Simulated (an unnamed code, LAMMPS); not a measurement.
# Site preference of Al in place of Ti in glassy 79TiO2-21SiO2 (mol %) (99 atoms)

Aim: make Al in place of Ti at several sites of glassy 79TiO2-21SiO2 (mol %) (99 atoms), relax each, and compare their energies.

Program: the unnamed code. Level of theory: Kohn-Sham DFT, LDA, PAW (set soft_1), plane waves. Results are calculated unless marked as measured.

## Step 1: Set-up

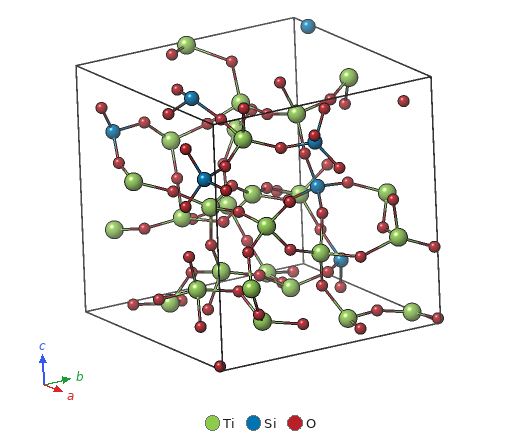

The starting structure, seen from a free direction (titanium green, silicon blue, oxygen red). Bonds to atoms that aren't drawn are left out. Some periodic images of atoms are drawn too.

The cell holds 99 atoms: 26 Ti, 7 Si and 66 O. Cell: a = 11.376 Å, b = 11.376 Å, c = 11.376 Å, α = 90.0°, β = 90.0°, γ = 90.0°. 99 atoms (26 Ti, 7 Si, 66 O) placed at random at 3.23 g/cm³, melted at 4000 K for 10 ps at fixed volume with the Morse and Coulomb pair potential with partial charges (Pedone, Malavasi, Menziani, Cormack and Segre, J. Phys. Chem. B 110, 11780 (2006)). Quenched from 4000 K to 300 K at 50 K/ps and fixed volume, held 10 ps at zero pressure.

What the set-up can't give: The quench rate of 50 K/ps is many orders above laboratory rates, so the cell is likely richer in defects and strain than a real sample. The network of bonds at the start is that of the classical potential that made the cell, and needn't be the one that DFT or experiment would give. Sampling is at Γ alone, for a cell whose shortest periodic width is 11 Å.

## Step 2: Single point at the start

The forces at the start show how far the geometry lies from a minimum of this functional.

input.yaml

```yaml
crystal:
  lattice:
    - [11.37601, 0.0, 0.0]
    - [0.0, 11.37601, 0.0]
    - [0.0, 0.0, 11.37601]
  atoms:
    - { symbol: Ti, position: [0.39256, 0.53901, 0.46636] }
    - { symbol: Ti, position: [0.708, 0.31242, 0.81023] }
    - { symbol: Ti, position: [0.35017, 0.02637, 0.60685] }
    - { symbol: Ti, position: [0.18694, 0.34111, 0.35958] }
    - { symbol: Ti, position: [0.098, 0.60552, 0.33762] }
    - { symbol: Ti, position: [0.51635, 0.27069, 0.49532] }
    - { symbol: Ti, position: [0.29457, 0.81431, 0.38932] }
    - { symbol: Ti, position: [0.47698, 0.94698, 0.88133] }
    - { symbol: Ti, position: [0.71454, 0.95506, 0.46861] }
    - { symbol: Ti, position: [0.96, 0.84808, 0.3674] }
    - { symbol: Ti, position: [0.02811, 0.48921, 0.99425] }
    - { symbol: Ti, position: [0.99739, 0.14658, 0.30375] }
    - { symbol: Ti, position: [0.10001, 0.35709, 0.64899] }
    - { symbol: Ti, position: [0.50287, 0.6288, 0.09506] }
    - { symbol: Ti, position: [0.22017, 0.2509, 0.03812] }
    - { symbol: Ti, position: [0.80886, 0.58434, 0.31823] }
    - { symbol: Ti, position: [0.44971, 0.3486, 0.20334] }
    - { symbol: Ti, position: [0.83664, 0.32541, 0.48464] }
    - { symbol: Ti, position: [0.22399, 0.60503, 0.78428] }
    - { symbol: Ti, position: [0.82814, 0.6845, 0.0376] }
    - { symbol: Ti, position: [0.6442, 0.11695, 0.22173] }
    - { symbol: Ti, position: [0.82316, 0.98016, 0.00472] }
    - { symbol: Ti, position: [0.01662, 0.70672, 0.60771] }
    - { symbol: Ti, position: [0.82848, 0.29494, 0.10192] }
    - { symbol: Ti, position: [0.53943, 0.6644, 0.80313] }
    - { symbol: Ti, position: [0.2003, 0.70866, 0.06686] }
    - { symbol: Si, position: [0.48427, 0.22356, 0.93948] }
    - { symbol: Si, position: [0.09864, 0.09609, 0.73635] }
    - { symbol: Si, position: [0.63507, 0.68752, 0.52734] }
    - { symbol: Si, position: [0.82242, 0.05985, 0.72285] }
    - { symbol: Si, position: [0.46525, 0.88611, 0.14903] }
    - { symbol: Si, position: [0.84537, 0.5552, 0.7841] }
    - { symbol: Si, position: [0.1174, 0.99097, 0.99405] }
    - { symbol: O, position: [0.62388, 0.8329, 0.5123] }
    - { symbol: O, position: [0.06833, 0.61169, 0.49742] }
    - { symbol: O, position: [0.15686, 0.85526, 0.03336] }
    - { symbol: O, position: [0.50698, 0.24625, 0.08273] }
    - { symbol: O, position: [0.76202, 0.61297, 0.16959] }
    - { symbol: O, position: [0.7895, 0.0004, 0.85001] }
    - { symbol: O, position: [0.71212, 0.26378, 0.2023] }
    - { symbol: O, position: [0.36817, 0.85751, 0.25468] }
    - { symbol: O, position: [0.9455, 0.68164, 0.31717] }
    - { symbol: O, position: [0.1316, 0.0275, 0.85473] }
    - { symbol: O, position: [0.99166, 0.9907, 0.30848] }
    - { symbol: O, position: [0.10365, 0.23725, 0.74751] }
    - { symbol: O, position: [0.41322, 0.91087, 0.02111] }
    - { symbol: O, position: [0.52279, 0.62275, 0.45732] }
    - { symbol: O, position: [0.75584, 0.4542, 0.75808] }
    - { symbol: O, position: [0.80242, 0.87548, 0.36432] }
    - { symbol: O, position: [0.9026, 0.19686, 0.4187] }
    - { symbol: O, position: [0.89395, 0.63202, 0.67568] }
    - { symbol: O, position: [0.9432, 0.20976, 0.17402] }
    - { symbol: O, position: [0.68316, 0.29587, 0.51202] }
    - { symbol: O, position: [0.08869, 0.44794, 0.31099] }
    - { symbol: O, position: [0.97897, 0.0015, 0.01256] }
    - { symbol: O, position: [0.74699, 0.06258, 0.10541] }
    - { symbol: O, position: [0.12214, 0.36382, 0.00345] }
    - { symbol: O, position: [0.96791, 0.82555, 0.52676] }
    - { symbol: O, position: [0.3575, 0.68104, 0.07115] }
    - { symbol: O, position: [0.29747, 0.6642, 0.44471] }
    - { symbol: O, position: [0.95213, 0.48924, 0.84944] }
    - { symbol: O, position: [0.16917, 0.48457, 0.7098] }
    - { symbol: O, position: [0.96456, 0.06959, 0.71054] }
    - { symbol: O, position: [0.13387, 0.80954, 0.36469] }
    - { symbol: O, position: [0.55047, 0.77177, 0.14271] }
    - { symbol: O, position: [0.17036, 0.60493, 0.93931] }
    - { symbol: O, position: [0.16292, 0.6473, 0.20072] }
    - { symbol: O, position: [0.45332, 0.41021, 0.54063] }
    - { symbol: O, position: [0.13199, 0.71018, 0.71437] }
    - { symbol: O, position: [0.13433, 0.19984, 0.33066] }
    - { symbol: O, position: [0.33922, 0.91817, 0.49963] }
    - { symbol: O, position: [0.44379, 0.14774, 0.56642] }
    - { symbol: O, position: [0.80945, 0.83052, 0.03753] }
    - { symbol: O, position: [0.76074, 0.0072, 0.60694] }
    - { symbol: O, position: [0.98133, 0.64592, 0.04038] }
    - { symbol: O, position: [0.74415, 0.63803, 0.45475] }
    - { symbol: O, position: [0.61085, 0.65068, 0.66225] }
    - { symbol: O, position: [0.91228, 0.42817, 0.08512] }
    [... 15 atom lines left out ...]
    - { symbol: O, position: [0.52192, 0.0917, 0.91067] }
    - { symbol: O, position: [0.29851, 0.30628, 0.17164] }
    - { symbol: O, position: [0.76892, 0.18951, 0.73809] }
    - { symbol: O, position: [0.53449, 0.00794, 0.17631] }
    - { symbol: O, position: [0.82646, 0.4359, 0.365] }
    - { symbol: O, position: [0.4995, 0.49213, 0.17131] }
kpoints:
  mp_grid: { grid: [1, 1, 1] }
hamiltonian:
  xc: lda
  pseudopotentials: { kind: paw, paw: { folder: soft_1 }, xc_functional: pbe }
scf:
  occupations: { method: fixed }
output:
  forces: true
```

On the command line:

```bash
dft run input.yaml --threads 4 --pin off --max-ram 8192MiB --backend cpu --events-out ev --progress --plain --runs-dir out
```

Numbers of over 12 decimals in the logs are rounded to 6 here.

Log:

```text
[...]
Pseudopotentials: kind: paw
Pseudopotential: Ti, paw, valence charge 12, recommended cutoff 420 eV (normal), soft_1/Ti.paw
Pseudopotential: Si, paw, valence charge 4, recommended cutoff 420 eV (normal), soft_1/Si.paw
Pseudopotential: O, paw, valence charge 6, recommended cutoff 420 eV (normal), soft_1/O.paw
[... 3 lines on functional and potentials left out ...]
Crystal: 99 atoms, lattice volume = 1472.210 Å³
Basis set: ecut = 420 eV, 28671 PW (Γ)
Bands: 467, of which v1, the nominal top of the filled ones, is band 368 counted from 1 (367 counted from 0)
Symmetry: 1 space group operations
Space group: P1 (ITA 1), of the structure as read, at distance tolerance 1.1e-4 Å
k-points: 1
[... 10 lines on functional and potentials left out ...]
Initial density: superposition of atomic densities (chi_scale 0.1, normalization cell, long waves kept (reshape's long-wave potential 0.75 eV rms))
Initial wavefunctions: pseudopotential atomic-orbital guess
[...]
SCF iter   1: F=—  HF=-104768.464128 eV  |F-HF|=—  |Δ(HF+E_count)|=         —  Δρ=7.78e-2  dr2=2.27e2  ethr=3.10e-3  ⟨swp⟩=5.0  Hψ=1324  notcnv=0  defer=97
preconditioner: auto → Resta (q_TF=auto, 2.431 Å⁻¹)  ε∞=6.2  [insulator: Δε(μ)=0.060 eV  Ē_g=9.706 eV  n_scr=364 (ndim 8)  ℏωp=22.2 eV  f_vac=0.083  ε∞_Penn≈6.2]
[...]
SCF iter  18: F=—  HF=-104728.733715 eV  |F-HF|=—  |Δ(HF+E_count)|=   5.56e-8  Δρ=2.66e-6  dr2=1.25e-7  ethr=1.36e-11  ⟨swp⟩=4.0  Hψ=1405  notcnv=0
SCF iter  19: F=-104728.733715 eV  HF=-104728.733715 eV  |F-HF|=9.14e-9  |Δ(HF+E_count)|=   5.41e-9  Δρ=1.01e-6  dr2=2.08e-8  ethr=1.36e-11  ⟨swp⟩=3.0  Hψ=1206  notcnv=0
SCF 1 converged in 19 iterations: F = -104728.733715 eV  dr2 = 2.08e-8
[...]
SCF converged after 19 iterations
Free energy (F): -104728.733715 eV
Harris-Foulkes:  -104728.733715 eV  (|F-HF|=9.14e-9)
Internal energy: -104728.733715 eV  (E = F + TS)
E sigma→0 (E₀):  -104728.733715 eV
Fermi energy:    3.049568 eV
--- Per-component energies (eV) ---
[...]
Σ components = -104728.733715   (vs F -104728.733715, Δ=0.00e0)
--- Forces (eV/Å), atoms counted from 1 ---
  atom   1  Ti     0.01231891    -1.07557792    -0.78910092
  atom   2  Ti     1.63698385    -0.24315814     1.96233556
  atom   3  Ti    -2.27056724     0.89645797     1.86359282
  atom   4  Ti     2.32980398     1.53340625     0.95162039
[...]
atom  99  O      0.16826711    -0.07704216     0.75114224
  max |Σ_I F_I| component: 4.71e-5 eV/Å
```

The job ended after 12 s (4 threads of Intel Xeon 6975P-C (Granite Rapids), shared host; peak memory 1.9 GiB; 46 s of CPU time).

The r.m.s. force at the start is 0.98 eV/Å.

## Step 3: Relaxation

The atoms are relaxed in the fixed cell, aiming at the force tolerance of the input.

input.yaml

```yaml
crystal:
  lattice:
    - [11.37601, 0.0, 0.0]
    - [0.0, 11.37601, 0.0]
    - [0.0, 0.0, 11.37601]
  atoms:
    [... the 99 atom lines of step 2 ...]
kpoints:
  mp_grid: { grid: [1, 1, 1] }
hamiltonian:
  xc: lda
  pseudopotentials: { kind: paw, paw: { folder: soft_1 }, xc_functional: pbe }
scf:
  occupations: { method: fixed }
output:
  forces: true
relax:
  f_tol: 0.05
  max_steps: 120
```

Log:

```text
[...]
Crystal: 99 atoms, lattice volume = 1472.210 Å³
Basis set: ecut = 420 eV, 28671 PW (Γ)
Bands: 467, of which v1, the nominal top of the filled ones, is band 368 counted from 1 (367 counted from 0)
Symmetry: 1 space group operations
[...]
k-points: 1
[...]
SCF iter   1: F=—  HF=-104768.464128 eV  |F-HF|=—  |Δ(HF+E_count)|=         —  Δρ=7.78e-2  dr2=2.27e2  ethr=3.10e-3  ⟨swp⟩=5.0  Hψ=1324  notcnv=0  defer=97
[...]
SCF iter  12: F=—  HF=-104728.733686 eV  |F-HF|=—  |Δ(HF+E_count)|=   5.11e-5  Δρ=7.08e-5  dr2=1.00e-4  ethr=6.34e-8  ⟨swp⟩=2.0  Hψ=639  notcnv=0  defer=97
SCF iter  13: F=-104728.733706 eV  HF=-104728.733707 eV  |F-HF|=1.31e-6  |Δ(HF+E_count)|=   2.13e-5  Δρ=3.54e-5  dr2=2.53e-5  ethr=8.49e-9  ⟨swp⟩=2.0  Hψ=1414  notcnv=0
SCF 1 converged in 13 iterations: F = -104728.733706 eV  dr2 = 2.53e-5
[...]
relax step   1: F+E_penalty+E_count = -104728.73370576 eV  Δ(F+E_penalty+E_count) = +0.000e0 eV  max|allowed force component| = 3.868e0 eV/Å  Δτ_max = 0.0000 Å  (13 SCF iters, dr2 threshold 6.25e-5 eV, accepted)
[...]
relax step   2: F+E_penalty+E_count = -104732.43684928 eV  Δ(F+E_penalty+E_count) = -3.703e0 eV  max|allowed force component| = 1.597e0 eV/Å  Δτ_max = 0.1904 Å  (8 SCF iters, dr2 threshold 1.00e-4 eV, accepted)
[...]
relax step   3: F+E_penalty+E_count = -104734.09475026 eV  Δ(F+E_penalty+E_count) = -1.658e0 eV  max|allowed force component| = 5.957e-1 eV/Å  Δτ_max = 0.1949 Å  (8 SCF iters, dr2 threshold 1.00e-4 eV, accepted)
relax step   4: F+E_penalty+E_count = -104734.71282067 eV  Δ(F+E_penalty+E_count) = -6.181e-1 eV  max|allowed force component| = 9.782e-1 eV/Å  Δτ_max = 0.1907 Å  (8 SCF iters, dr2 threshold 4.94e-5 eV, accepted)
relax step   5: F+E_penalty+E_count = -104735.00515855 eV  Δ(F+E_penalty+E_count) = -2.923e-1 eV  max|allowed force component| = 6.042e-1 eV/Å  Δτ_max = 0.1202 Å  (7 SCF iters, dr2 threshold 1.00e-4 eV, accepted)
relax step   6: F+E_penalty+E_count = -104735.21116569 eV  Δ(F+E_penalty+E_count) = -2.060e-1 eV  max|allowed force component| = 1.975e-1 eV/Å  Δτ_max = 0.2000 Å  (7 SCF iters, dr2 threshold 1.00e-4 eV, accepted)
relax step   7: F+E_penalty+E_count = -104735.30668033 eV  Δ(F+E_penalty+E_count) = -9.551e-2 eV  max|allowed force component| = 1.443e-1 eV/Å  Δτ_max = 0.2000 Å  (9 SCF iters, dr2 threshold 4.17e-6 eV, accepted)
relax step   8: F+E_penalty+E_count = -104735.38793211 eV  Δ(F+E_penalty+E_count) = -8.125e-2 eV  max|allowed force component| = 3.079e-1 eV/Å  Δτ_max = 0.1953 Å  (12 SCF iters, accepted)
relax step   9: F+E_penalty+E_count = -104735.46312708 eV  Δ(F+E_penalty+E_count) = -7.519e-2 eV  max|allowed force component| = 2.505e-1 eV/Å  Δτ_max = 0.2000 Å  (8 SCF iters, dr2 threshold 5.06e-5 eV, accepted)
relax step  10: F+E_penalty+E_count = -104735.46300292 eV  Δ(F+E_penalty+E_count) = +1.242e-4 eV  max|allowed force component| = 3.965e-1 eV/Å  Δτ_max = 0.1183 Å  (7 SCF iters, dr2 threshold 4.15e-5 eV, rejected (line search))
relax step  11: F+E_penalty+E_count = -104735.46313643 eV  Δ(F+E_penalty+E_count) = -9.351e-6 eV  max|allowed force component| = 2.506e-1 eV/Å  Δτ_max = 0.0000 Å  (11 SCF iters, accepted)
relax step  12: F+E_penalty+E_count = -104735.46303965 eV  Δ(F+E_penalty+E_count) = +9.678e-5 eV  max|allowed force component| = 3.974e-1 eV/Å  Δτ_max = 0.1174 Å  (7 SCF iters, dr2 threshold 4.16e-5 eV, rejected (line search))
relax step  13: F+E_penalty+E_count = -104735.49113849 eV  Δ(F+E_penalty+E_count) = -2.800e-2 eV  max|allowed force component| = 1.490e-1 eV/Å  Δτ_max = 0.0576 Å  (11 SCF iters, accepted)
relax step  14: F+E_penalty+E_count = -104735.50360542 eV  Δ(F+E_penalty+E_count) = -1.247e-2 eV  max|allowed force component| = 1.064e-1 eV/Å  Δτ_max = 0.1000 Å  (8 SCF iters, dr2 threshold 7.86e-6 eV, accepted)
relax step  15: F+E_penalty+E_count = -104735.50973515 eV  Δ(F+E_penalty+E_count) = -6.130e-3 eV  max|allowed force component| = 1.074e-1 eV/Å  Δτ_max = 0.0338 Å  (7 SCF iters, dr2 threshold 4.01e-6 eV, accepted)
relax step  16: F+E_penalty+E_count = -104735.49041292 eV  Δ(F+E_penalty+E_count) = +1.932e-2 eV  max|allowed force component| = 2.230e-1 eV/Å  Δτ_max = 0.1408 Å  (8 SCF iters, dr2 threshold 5.88e-6 eV, rejected (line search))
relax step  17: F+E_penalty+E_count = -104735.51210435 eV  Δ(F+E_penalty+E_count) = -2.369e-3 eV  max|allowed force component| = 1.199e-1 eV/Å  Δτ_max = 0.0451 Å  (11 SCF iters, accepted)
relax step  18: F+E_penalty+E_count = -104735.51471050 eV  Δ(F+E_penalty+E_count) = -2.606e-3 eV  max|allowed force component| = 5.250e-2 eV/Å  Δτ_max = 0.0599 Å  (7 SCF iters, dr2 threshold 1.44e-5 eV, accepted)
relax step  19: F+E_penalty+E_count = -104735.51618639 eV  Δ(F+E_penalty+E_count) = -1.476e-3 eV  max|allowed force component| = 5.674e-2 eV/Å  Δτ_max = 0.0488 Å  (9 SCF iters, accepted)
[...]
relax step  20: F+E_penalty+E_count = -104735.51687832 eV  Δ(F+E_penalty+E_count) = -6.919e-4 eV  max|allowed force component| = 1.099e-2 eV/Å  Δτ_max = 0.0197 Å  (9 SCF iters, accepted)
SCF converged after 9 iterations
Free energy (F): -104735.516878 eV
[...]
Internal energy: -104735.516878 eV  (E = F + TS)
E sigma→0 (E₀):  -104735.516878 eV
Fermi energy:    2.925156 eV
[...]
Σ components = -104735.516878   (vs F -104735.516878, Δ=0.00e0)
--- Forces (eV/Å), atoms counted from 1 ---
  atom   1  Ti    -0.00220047    -0.00018099    -0.00258911
  atom   2  Ti    -0.00143277    -0.00043816    -0.00227255
  atom   3  Ti     0.00384781    -0.00283318     0.00135992
  atom   4  Ti    -0.00051746    -0.00446713    -0.00021769
[...]
atom  99  O     -0.00213522    -0.00771466     0.00127638
  max |Σ_I F_I| component: 9.99e-5 eV/Å
--- Relaxed structure (20 steps of the walk, 17 accepted, 0 SCFs on fresh bases) ---
  F+E_penalty+E_count = -104735.51687832 eV   max|allowed force component| = 1.099e-2 eV/Å
  atoms:
    - { symbol: Ti, position: [0.383839, 0.487464, 0.474536] }
    - { symbol: Ti, position: [0.722674, 0.301503, 0.827156] }
    - { symbol: Ti, position: [0.344813, 0.013324, 0.604306] }
    - { symbol: Ti, position: [0.212613, 0.361601, 0.330851] }
[...]
- { symbol: O, position: [0.492011, 0.485634, 0.142405] }
```

It took 2.2 min on 4 threads; peak memory 1.9 GiB.

The relaxation converged after 20 steps, 6.78 eV below its start, with a largest force component of 0.011 eV/Å.

## Step 4: Single point at the relaxed geometry

One more single point at the end of the walk gives the fuller output and checks the residual forces.

input.yaml

```yaml
crystal:
  lattice:
    - [11.37601, 0.0, 0.0]
    - [0.0, 11.37601, 0.0]
    - [0.0, 0.0, 11.37601]
  atoms:
    - { symbol: Ti, position: [0.38384, 0.48746, 0.47454] }
    - { symbol: Ti, position: [0.72267, 0.3015, 0.82716] }
    - { symbol: Ti, position: [0.34481, 0.01332, 0.60431] }
    - { symbol: Ti, position: [0.21261, 0.3616, 0.33085] }
    - { symbol: Ti, position: [0.11551, 0.62817, 0.35893] }
    - { symbol: Ti, position: [0.55079, 0.22905, 0.47382] }
    [... 87 atom lines left out ...]
    - { symbol: O, position: [0.53616, 0.08316, 0.91885] }
    - { symbol: O, position: [0.2918, 0.30291, 0.17754] }
    - { symbol: O, position: [0.76693, 0.19336, 0.72126] }
    - { symbol: O, position: [0.53321, 0.00271, 0.19279] }
    - { symbol: O, position: [0.84561, 0.45336, 0.36752] }
    - { symbol: O, position: [0.49201, 0.48563, 0.1424] }
kpoints:
  mp_grid: { grid: [1, 1, 1] }
hamiltonian:
  xc: lda
  pseudopotentials: { kind: paw, paw: { folder: soft_1 }, xc_functional: pbe }
scf:
  occupations: { method: fixed }
output:
  forces: true
  stress: true
  populations: true
  dos:
    method: { smearing: { sigma: 0.08 } }
    de: 0.1
    projected: { site_lists: { O: [O], Si: [Si], Ti: [Ti] } }
  eigenvalues: true
  write_density: true
  write_potential: true
  volumetric_format: npy
```

Log:

```text
[...]
Crystal: 99 atoms, lattice volume = 1472.210 Å³
Basis set: ecut = 420 eV, 28671 PW (Γ)
Bands: 467, of which v1, the nominal top of the filled ones, is band 368 counted from 1 (367 counted from 0)
Symmetry: 1 space group operations
[...]
k-points: 1
[...]
SCF iter   1: F=—  HF=-104773.365495 eV  |F-HF|=—  |Δ(HF+E_count)|=         —  Δρ=8.46e-2  dr2=3.08e2  ethr=3.10e-3  ⟨swp⟩=5.0  Hψ=1429  notcnv=0  defer=96
[...]
SCF iter  19: F=-104735.516876 eV  HF=-104735.516876 eV  |F-HF|=3.07e-9  |Δ(HF+E_count)|=   5.67e-8  Δρ=1.77e-6  dr2=6.11e-8  ethr=1.36e-11  ⟨swp⟩=17.0  Hψ=3789  notcnv=0
SCF 1 converged in 19 iterations: F = -104735.516876 eV  dr2 = 6.11e-8
[...]
SCF converged after 19 iterations
Free energy (F): -104735.516876 eV
[...]
Internal energy: -104735.516876 eV  (E = F + TS)
E sigma→0 (E₀):  -104735.516876 eV
Fermi energy:    2.925035 eV
[...]
--- Forces (eV/Å), atoms counted from 1 ---
  atom   1  Ti    -0.00215085     0.00200870    -0.00367945
  atom   2  Ti    -0.00013052    -0.00056259    -0.00375020
  atom   3  Ti     0.00461037    -0.00172511     0.00096595
  atom   4  Ti     0.00013278    -0.00466830    -0.00005636
  atom   5  Ti     0.00483520     0.00634096    -0.00310297
  atom   6  Ti     0.00204925    -0.00165177     0.00019541
  atom   7  Ti     0.00265720     0.00048663    -0.00749345
  atom   8  Ti    -0.00252538    -0.00206099    -0.00355500
  atom   9  Ti    -0.00333168     0.00089240    -0.00470092
  atom  10  Ti     0.00032893     0.00777908    -0.00244489
  atom  11  Ti    -0.00053101    -0.00267837     0.00404775
  atom  12  Ti    -0.00504425     0.00041400     0.00519510
  atom  13  Ti    -0.00286965     0.00253037    -0.00093073
  atom  14  Ti    -0.00317482     0.00025210     0.00433126
[...]
atom  98  O      0.00147706     0.00228889     0.00128197
  atom  99  O     -0.00228695    -0.00694830     0.00124609
  max |Σ_I F_I| component: 1.30e-4 eV/Å
--- Stress (GPa, compression-positive) ---
       -2.080066      -0.534659       1.287009
       -0.534659      -3.613166       1.177743
        1.287009       1.177743      -2.412226
  P = ⅓ Tr σ = -2.7018 GPa (-27.018 kbar)
--- Band table (eV) ---
[...]
--- Löwdin populations: 99 sites ---
  site symbol       q [e]
     0     Ti     10.6531
     1     Ti     10.6201
     2     Ti     10.6278
[...]
98      O      6.6128
  spilling = 0.005087 (of n_electrons = 736.000000)
```

It took 18 s on 4 threads; peak memory 2.1 GiB; 70 s of CPU time.

Read from the output:

- free energy: -104735.5169 eV
- free energy per atom: -1057.9345 eV/atom
- SCF cycles: 19
- pressure: -2.702 GPa
- r.m.s. force component: 0.0029 eV/Å
- longest force: 0.01172 eV/Å
- Fermi energy: 2.925 eV
- gap (highest filled to lowest empty level): 2.849 eV
- spilling of the projection: 0.005087

(Continued in part 2 of 3.)

[Logs are printed without paths, hosts, clocks, repeated set-up lines and the standing remarks that a program may print on its own settings, such as how far it seeks lower states.]

[Hosts, paths, dates, database ids (printed as entryN), source tags and the programs' standing remarks are cut or masked in the printed files.]
